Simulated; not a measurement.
**CuH4C4N2Cl2: relaxation**

Aim: for CuH4C4N2Cl2, relax the crystal.

Method: DFT PBE+D3(BJ), scalar-relativistic, plane waves, PAW.

2 further runs of the same task are left out: 2 for a broken database entry.

## (1) Starting point

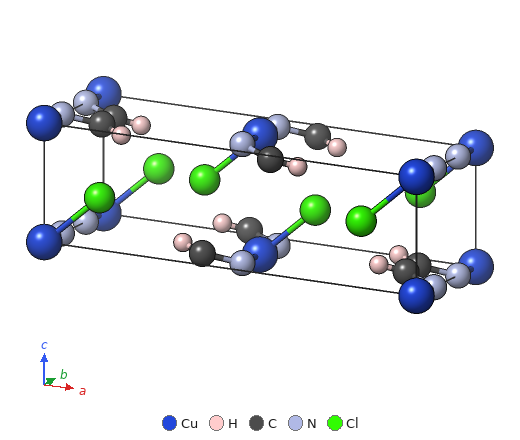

The starting structure, seen slightly off an axis (copper blue, hydrogen pink, carbon dark grey, nitrogen light blue, chlorine green). Atoms on the faces are drawn again on the opposite ones. The cell drawn here is the conventional one.

Coordinates:

```
CELL_PARAMETERS angstrom
5.99480 -3.42860 0.00000
5.99480 3.42860 0.00000
-0.38369 0.00000 3.68588
ATOMIC_POSITIONS crystal
Cu 0.00000 0.00000 0.00000
H 0.82110 0.48710 0.88800
H 0.51290 0.17890 0.11200
H 0.17890 0.51290 0.11200
H 0.48710 0.82110 0.88800
C 0.69254 0.49036 0.93640
C 0.50964 0.30746 0.06360
C 0.30746 0.50964 0.06360
C 0.49036 0.69254 0.93640
N 0.70270 0.29730 0.00000
N 0.29730 0.70270 0.00000
Cl 0.14856 0.14856 0.43978
Cl 0.85144 0.85144 0.56022
```

Source of the structure: the Crystallography Open Database.

## (2) Probe: one point at the start

Input file input.yaml:

```yaml
crystal:
  lattice:
    - [5.9948, -3.4286, 0.0]
    - [5.9948, 3.4286, 0.0]
    - [-0.3836949146, 0.0, 3.6858827779]
  atoms:
    - { symbol: Cu, position: [0.0, 0.0, 0.0], spin: 1.0 }
    - { symbol: H, position: [0.8211, 0.4871, 0.888] }
    - { symbol: H, position: [0.5129, 0.1789, 0.112] }
    - { symbol: H, position: [0.1789, 0.5129, 0.112] }
    - { symbol: H, position: [0.4871, 0.8211, 0.888] }
    - { symbol: C, position: [0.69254, 0.49036, 0.9364] }
    - { symbol: C, position: [0.50964, 0.30746, 0.0636] }
    - { symbol: C, position: [0.30746, 0.50964, 0.0636] }
    - { symbol: C, position: [0.49036, 0.69254, 0.9364] }
    - { symbol: "N", position: [0.7027, 0.2973, 0.0] }
    - { symbol: "N", position: [0.2973, 0.7027, 0.0] }
    - { symbol: Cl, position: [0.14856, 0.14856, 0.43978] }
    - { symbol: Cl, position: [0.85144, 0.85144, 0.56022] }
basis:
  ecutwfc: 420
kpoints:
  mp_grid: { grid: [4, 4, 6] }
hamiltonian:
  xc: pbe
  dispersion: d3bj
scf:
  occupations: { method: gaussian, width: 0.1 }
  lower_state_search: "off"
output:
  forces: true
  stress: true
  eigenvalues: true
  populations: true
magnetization:
  spin_polarized: true
```

Started as:

```console
dft run input.yaml --threads 2 --pin off --max-ram 5120MiB --backend cpu --events-out ev --progress --plain --runs-dir out
```

The program printed (excerpt; [...] marks lines left out):

```text
Warning: RAYON_NUM_THREADS=2 ignored (pool sized by the plan → 2); use --threads N
[...]
Pseudopotentials: kind: paw
Pseudopotential: Cu, paw, valence charge 19, recommended cutoff 420 eV (normal), Cu.paw
Pseudopotential: H, paw, valence charge 1, recommended cutoff 420 eV (normal), H.paw
Pseudopotential: C, paw, valence charge 4, recommended cutoff 420 eV (normal), C.paw
Pseudopotential: N, paw, valence charge 5, recommended cutoff 420 eV (normal), N.paw
Pseudopotential: Cl, paw, valence charge 7, recommended cutoff 420 eV (normal), Cl.paw
Functional definition: PBE
[...]
Crystal: 13 atoms, lattice volume = 151.518 Å³
[...]
--- Stress (GPa, compression-positive) ---
       28.686167       0.000000      -6.622991
        0.000000       9.860007      -0.000000
       -6.622985      -0.000000       1.408900
  P = ⅓ Tr σ = 13.3184 GPa (133.184 kbar)
--- Band table (eV; the first three rows and the last of 68) ---
[...]
--- Löwdin populations: 13 sites ---
  site symbol       q [e]    m [muB]
     0     Cu     18.0094     0.4742
     1      H      0.7182     0.0018
     2      H      0.7182     0.0018
     3      H      0.7182     0.0018
     4      H      0.7182     0.0018
     5      C      4.0180     0.0013
     6      C      4.0180     0.0013
     7      C      4.0180     0.0013
     8      C      4.0180     0.0013
     9      N      5.1465     0.1043
    10      N      5.1465     0.1043
    11     Cl      7.5616     0.1492
    12     Cl      7.5616     0.1492
  spilling = 0.009991 (of n_electrons = 63.000000)
```

It took 18 s on 2 threads of Intel Xeon Platinum 8488C (Sapphire Rapids), shared host; peak memory 0.7 GiB.

Per atom:

```
atom  moment in the atom's sphere (μB)  Löwdin electrons
 Cu1                              0.55             18.01
  H2                              0.00              0.72
  H3                              0.00              0.72
  H4                              0.00              0.72
  H5                              0.00              0.72
  C6                              0.00              4.02
  C7                              0.00              4.02
  C8                              0.00              4.02
  C9                              0.00              4.02
 N10                              0.05              5.15
 N11                              0.05              5.15
Cl12                              0.10              7.56
Cl13                              0.10              7.56
```

The Löwdin counts miss 0.63 of the 63 electrons, which the atomic orbitals do not span, so they are no charges.

From the probe: pressure 13.3 GPa, largest force 10.29 eV/Å, gap on this mesh 0.55 eV. With stress or forces this large, a rough relaxation on a coarse mesh goes ahead of the careful one.

[end of part 1 of 4]
